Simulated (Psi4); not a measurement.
**BLYP/cc-pVTZ run of HF (hydrogen fluoride)**

What is the energy change on altering one bond length of HF (hydrogen fluoride) at BLYP/cc-pVTZ? Input form: a Python script.

Program for the calculation: Psi4 1.11.

1 further run of the same task is left out (set aside as unsound or not needed).

**Experimental background.**

From NIST CCCBDB, for the gas: dipole moment 1.82 D.

The runs below are set against these values where they give the same quantity.

### Step 1. The structure to begin with

HF: 2 atoms, total charge 0, spin state singlet. SMILES: `F`. Geometry: relaxed at PBE0-D4/def2-TZVP.

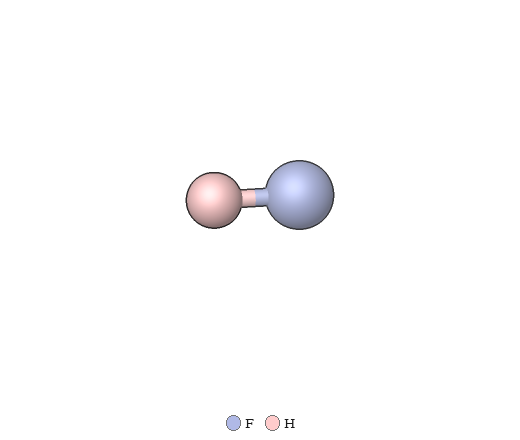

Viewed from a chosen angle; fluorine light blue, hydrogen pink.

### Step 2. Energy and gradient at BLYP/cc-pVTZ

Contents of fh.xyz:

```xyz
2
FH
F     -0.390000     0.144600    -0.196400
H      0.390000    -0.144600     0.196400
```

Contents of job.py:

```python
import psi4

psi4.set_memory('1600 MB')
psi4.set_num_threads(1)
psi4.set_output_file('psi4.out', False)

with open('fh.xyz') as f:
    atoms = ''.join(f.readlines()[2:])
mol = psi4.geometry('0 1\n' + atoms + 'symmetry c1\nno_reorient\nno_com')

options = {'basis': 'cc-pVTZ', 'reference': 'rks', 'puream': True, 'e_convergence': 1e-09, 'd_convergence': 1e-08, 'scf_type': 'pk', 'dft_radial_points': 99, 'dft_spherical_points': 590}
psi4.set_options(options)

energy_value = psi4.gradient("blyp", molecule=mol)
print('gradient / Eh bohr^-1')
print(energy_value.np.round(6))
```

Launch:

```sh
python job.py
```

psi4.out:

```text
[...]
  Running in c1 symmetry.
[...]
  Nuclear repulsion =    5.176952311050555
[...]
  Multiplicity = 1
[...]
  Nalpha       = 5
  Nbeta        = 5
[...]
    Number of basis functions: 44
[...]
   @RKS iter   1:  -100.40442696647847   -1.42761e-01   1.11158e-02 ADIIS/DIIS
[...]
   @RKS iter   8:  -100.47133041553143   -3.87956e-12   1.96780e-09 DIIS
[...]
    Orbital Energies [Eh]
    ---------------------
    Doubly Occupied:
       1A    -24.261803     2A     -1.080598     3A     -0.474335
       4A     -0.333003     5A     -0.333003
[...]
  @RKS Final Energy:  -100.47133041553143
   => Energetics <=
    Nuclear Repulsion Energy =              5.1769523110505551
    One-Electron Energy =                -150.5614703862424335
    Two-Electron Energy =                  55.7390099513181454
    DFT Exchange-Correlation Energy =     -10.8258222916576727
    Empirical Dispersion Energy =           0.0000000000000000
    VV10 Nonlocal Energy =                  0.0000000000000000
    Total Energy =                       -100.4713304155314262
[...]
 Multipole Moments:
 ------------------------------------------------------------------------------------
     Multipole            Electronic (a.u.)      Nuclear  (a.u.)        Total (a.u.)
 ------------------------------------------------------------------------------------
 L = 1.  Multiply by 2.5417464519 to convert [e a0] to [Debye]
 Dipole X            :          6.4893076           -5.8959455            0.5933621
 Dipole Y            :         -2.4060356            2.1860352           -0.2200004
 Dipole Z            :          3.2679488           -2.9691377            0.2988111
 Magnitude           :                                                    0.6998334
[...]
  -Total Gradient:
     Atom            X                  Y                   Z
    ------   -----------------  -----------------  -----------------
       1        0.012225322887    -0.004532773563     0.006156547218
       2       -0.012225401960     0.004532802881    -0.006156587039
[...]
```

The script printed:

```text
gradient / Eh bohr^-1
[[ 0.012225 -0.004533  0.006157]
 [-0.012225  0.004533 -0.006157]]
```

Run time: 2.6 s. Hardware: 1 thread of Intel Xeon 6975P-C (Granite Rapids), shared host; peak memory 0.38 GiB.

### Step 3. The distorted shape, same level

Contents of fh.py:

```python
import psi4

psi4.set_memory(1600000000)
psi4.set_num_threads(1)
psi4.core.set_output_file('fh.out', False)

geom = psi4.geometry("""
F     -0.507038     0.187994    -0.255339
H      0.390000    -0.144600     0.196400
units angstrom
symmetry c1
""")

psi4.set_options({
    'basis': 'cc-pVTZ',
    'puream': True,
    'e_convergence': 1e-09,
    'd_convergence': 1e-08,
    'scf_type': 'pk',
    'dft_radial_points': 99,
    'dft_spherical_points': 590,
})

energy_value = psi4.gradient("blyp", molecule=geom)
print('gradient / Eh bohr^-1')
print(energy_value.np.round(6))
```

Launch:

```sh
python fh.py
```

fh.out:

```text
[...]
  Running in c1 symmetry.
[...]
  Nuclear repulsion =    4.501507329650988
[...]
  Multiplicity = 1
[...]
  Nalpha       = 5
  Nbeta        = 5
[...]
    Number of basis functions: 44
[...]
   @RKS iter   1:  -100.39376715329327   -1.79680e-01   1.06732e-02 DIIS/ADIIS
[...]
   @RKS iter   8:  -100.45978232823573   -2.70433e-11   5.22105e-09 DIIS
[...]
    Orbital Energies [Eh]
    ---------------------
    Doubly Occupied:
       1A    -24.263778     2A     -1.044884     3A     -0.449762
       4A     -0.322186     5A     -0.322186
[...]
  @RKS Final Energy:  -100.45978232823573
   => Energetics <=
    Nuclear Repulsion Energy =              4.5015073296509884
    One-Electron Energy =                -149.3871987735624600
    Two-Electron Energy =                  55.1931299640705078
    DFT Exchange-Correlation Energy =     -10.7672208483947731
    Empirical Dispersion Energy =           0.0000000000000000
    VV10 Nonlocal Energy =                  0.0000000000000000
    Total Energy =                       -100.4597823282357325
[...]
 Multipole Moments:
 ------------------------------------------------------------------------------------
     Multipole            Electronic (a.u.)      Nuclear  (a.u.)        Total (a.u.)
 ------------------------------------------------------------------------------------
 L = 1.  Multiply by 2.5417464519 to convert [e a0] to [Debye]
 Dipole X            :         -0.0000000           -0.0000000           -0.0000000
 Dipole Y            :          0.0000000           -0.0000000            0.0000000
 Dipole Z            :         -0.2235363            0.9921564            0.7686201
 Magnitude           :                                                    0.7686201
[...]
  -Total Gradient:
     Atom            X                  Y                   Z
    ------   -----------------  -----------------  -----------------
       1        0.000000000000     0.000000000000    -0.085695318462
       2       -0.000000000000     0.000000000000     0.085695503013
[...]
```

The script printed:

```text
gradient / Eh bohr^-1
[[ 0.        0.       -0.085695]
 [-0.        0.        0.085696]]
```

Wall time 3.3 s (1 thread of Intel Xeon 6975P-C (Granite Rapids), shared host); peak memory 0.38 GiB.

### Step 4. What came out

Level: BLYP/cc-pVTZ.

| quantity | value |
| --- | --- |
| first shape: total energy | -100.47133 Eh |
| first shape: dipole moment | 1.78 D |
| first shape: HOMO energy | -9.06 eV |
| first shape: LUMO energy | -0.04 eV |
| first shape: HOMO–LUMO gap | 9.03 eV |
| first shape: largest force on an atom | 0.741 eV/Å |
| distorted shape: total energy | -100.45978 Eh |
| distorted shape: dipole moment | 1.95 D |
| distorted shape: HOMO energy | -8.77 eV |
| distorted shape: LUMO energy | -1.16 eV |
| distorted shape: HOMO–LUMO gap | 7.61 eV |
| distorted shape: largest force on an atom | 4.407 eV/Å |
| energy change with the F1–H2 bond stretched from 0.920 to 1.058 Å | 0.314 eV |

In words: With the F1–H2 bond stretched from 0.920 to 1.058 Å the energy rises by 0.31 eV (30.3 kJ/mol). The first shape isn't relaxed at this level, so the change isn't measured from a minimum. The largest force (first shape) is 0.74 eV/Å: the shape isn't a stationary point for this species at this level. The measured dipole moment is 1.82 D (NIST CCCBDB); the computed value is 0.04 D (2.3 %) too low.
